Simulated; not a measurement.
# Predicting a coupling of CaMn2Bi2 from a short series in isotropic strain

One exchange coupling of CaMn2Bi2 was computed for several values of isotropic strain. Fit a simple law to all rows but one, and predict the row left out.

Method: PBEsol; plane-wave spin-polarised DFT, collinear, PAW, exchange couplings from one run's states; PAW set soft_1.

In doubt: couplings from runs with rigid moments are approximate, which bears on exchange couplings and what follows from them.

**1. The structure**

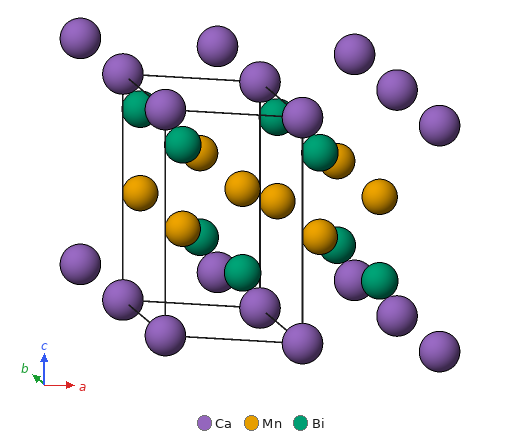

The starting structure, seen slightly off an axis (calcium purple, manganese orange, bismuth teal). 2×2×1 cells are drawn. Some periodic images of atoms are drawn too.

**2. The reference run**

input.yaml reads:

```yaml
crystal:
  lattice:
    - [4.6263818529, 0.0, 0.0]
    - [-2.3131909265, 4.0065642123, 0.0]
    - [0.0, 0.0, 7.728792]
  atoms:
    - { symbol: Ca, position: [0.0, 0.0, 0.0] }
    - { symbol: Mn, position: [0.66666667, 0.33333333, 0.620735], spin: 4.1 }
    - { symbol: Mn, position: [0.33333333, 0.66666667, 0.379265], spin: -4.1 }
    - { symbol: Bi, position: [0.66666667, 0.33333333, 0.248809] }
    - { symbol: Bi, position: [0.33333333, 0.66666667, 0.751191] }
magnetization:
  spin_polarized: true
kpoints:
  mp_grid: { grid: [10, 10, 6] }
  band_path:
    path:
      - [0.0, 0.0, 0.0]
      - [0.5, 0.0, 0.0]
      - [0.3333333333, 0.3333333333, 0.0]
      - [0.0, 0.0, 0.0]
      - [0.0, 0.0, 0.5]
      - [0.5, 0.0, 0.5]
      - [0.3333333333, 0.3333333333, 0.5]
    npoints: 11
hamiltonian:
  xc: pbesol
  pseudopotentials: { kind: paw, paw: { folder: soft_1 }, xc_functional: pbe }
scf:
  occupations: { method: fermi_dirac, width: 0.1 }
  lower_state_search: "off"
output:
  write_bands: true
  eigenstates:
    nscf_kmesh: { grid: [10, 10, 6] }
    top_band: c70
    exchange_couplings: { magnetic: [{ species: Mn }], moments: rigid }
checkpoint:
  read: ground.run
```

The run is started by

```bash
$ dft run input.yaml --threads 4 --pin off --max-ram 8192MiB --backend cpu --events-out ev --progress --plain --runs-dir out
```

Numbers of over 12 decimals in the logs are rounded to 6 here.

What it wrote:

```text
[...]
k-point 0 ↑: bands = [... 31 lower, 7.6595, 8.6410, 9.2274, 9.2274, 9.7459, 9.8428, 9.8428, 10.4230, ... 8 higher]
  k-point 1 ↑: bands = [... 31 lower, 7.6887, 8.2383, 9.1732, 9.1732, 9.8759, 9.8759, 9.8800, 10.5898, ... 8 higher]
  k-point 2 ↑: bands = [... 31 lower, 7.7514, 7.7514, 9.0671, 9.0671, 9.9441, 9.9441, 10.0532, 10.7020, ... 8 higher]
  k-point 71 ↓: bands = [... 31 lower, 6.5257, 6.8811, 7.7351, 7.8767, 9.6018, 9.6205, 9.9530, 10.1015, ... 8 higher]
[key lines of the parts left out:]
SCF converged after 3 iterations
Magnetization: 0.0000 μB (35.0000 up, 35.0000 down)
Free energy (F): -34019.941590 eV
Fermi energy:    9.125765 eV
```

Elapsed: 2.4 min, on 4 threads of Arm Neoverse V2, shared host; peak memory 1.4 GiB; 9.6 min of CPU time.

The state is antiferromagnetic, the couplings are taken by the formula for rigid moments, and E = −Σ J_ij e_i·e_j over ordered pairs of unit vectors. The series follows the Mn–Mn pairs at 3.26 Å that are the strongest in this run. The other runs scale the cell and the atoms with it by 1 + ε, without relaxing, and converge the same order anew.

**3. The series**

| strain ε (%) | J (meV) | mean-field temperature (K) | largest moment (μB) | cheapest rotation on the mesh | gap |
| --- | --- | --- | --- | --- | --- |
| -4 | -34.21 | 566 | 3.83 | not negative | none |
| -2 | ? | ? | ? | ? | ? |
| -1 | -31.4 | 499 | 4.04 | not negative | open |
| 0 | -30.08 | 475 | 4.10 | not negative | open |
| +1 | -28.53 | 451 | 4.15 | not negative | open |
| +2 | -27.06 | 429 | 4.20 | not negative | open |
| +4 | -24.08 | 387 | 4.29 | not negative | open |

The cheapest rotation is the lowest energy of a small turn of the moments; a negative one marks a state that is not the lowest by its couplings. Wanted: J at strain ε = -2 %.

**4. The fit**

J is a net of several terms, and no law is assured; as a first guess try a power of the distance, |J| ∝ d^(−n), a straight line of ln|J| against ln(1 + ε): ln|J| = a + b ln(1 + ε), with n = −b.

| x = ln(1 + ε) | y = ln\|J\| | x − x̄ | y − ȳ | fit |
| --- | --- | --- | --- | --- |
| -0.04082 | 3.533 | -0.0438 | 0.164 | 3.561 |
| -0.01005 | 3.447 | -0.0131 | 0.0779 | 3.426 |
| 0 | 3.404 | -0.00302 | 0.0349 | 3.382 |
| 0.009950 | 3.351 | 0.00693 | -0.0180 | 3.339 |
| 0.01980 | 3.298 | 0.0168 | -0.0709 | 3.295 |
| 0.03922 | 3.181 | 0.0362 | -0.188 | 3.210 |

With x̄ = 0.003017 and ȳ = 3.369, least squares gives b = Σ(x − x̄)(y − ȳ)/Σ(x − x̄)² = -4.382 and a = ȳ − b x̄ = 3.382. At x = -0.02020 the line gives y = 3.471, so J = -32.2 meV.

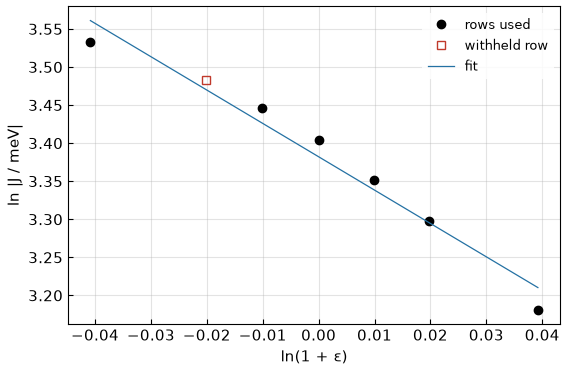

The straight-line fit, with the withheld run beside it.

**5. Outcome**

```yaml
j_predicted_by_the_fit: -32.2 meV
j_of_the_withheld_run: -32.6 meV
mean_field_temperature_of_the_withheld_run: 523 K
largest_moment_of_the_withheld_run: 3.97 μB
its_cheapest_rotation_and_gap: not negative, none
```

The fit predicts -32.2 meV, and the withheld run gave -32.6 meV: a miss of 1.3 %. The line holds the rows used within 3 % of J. The mean exponent is n = 4.4; between neighbouring rows it runs from 2.8 to 6.0. At constrained moments the reference run gives -29.2 meV for these pairs.

Caveats: Computed site moments are counted inside spheres whose size follows the cell. Couplings at rigid moments can miss size and sign. Atoms were strained with the cell and not relaxed. Temperatures are mean-field values for classical spins, which lie above the model's own transition. Against total energies, these couplings put the other orders at 7.6 meV («antiferro q=(0,0,1/2) +−−+», self-consistent 7.3), 71 meV («antiferro q=(0,1/2,0) +−+−», self-consistent 93), 172 meV («antiferro q=(0,0,1/2) +−+−», self-consistent 209) and 193 meV («ferro ++», self-consistent 222) a magnetic atom above «antiferro +−» (free energies at a smearing of 0.1 eV; pairs out to 11.8 Å, the last 1 Å of which moves the sums by up to 2.0 meV; q in fractions of the reciprocal vectors of the smallest cell). The cell is a computed entry of a database, at its computed volume; whether it is the phase that this substance takes at low temperature was not checked, so the results belong to this structure alone. The program's own search for lower states was off in the run that this rests on.

[Logs and program files are shortened in this print: banners, set-up blocks, solver, clock and traceback lines can be left out without a mark of their own.]

[Logs are printed without paths, hosts, clocks, repeated set-up lines and the standing remarks that a program may print on its own settings, such as how far it seeks lower states.]

[Hosts, paths, dates, database ids (printed as entryN), source tags and the programs' standing remarks are cut or masked in the printed files.]

[Where a cell is said to come from a database of computed structures, the database is the Materials Project.]
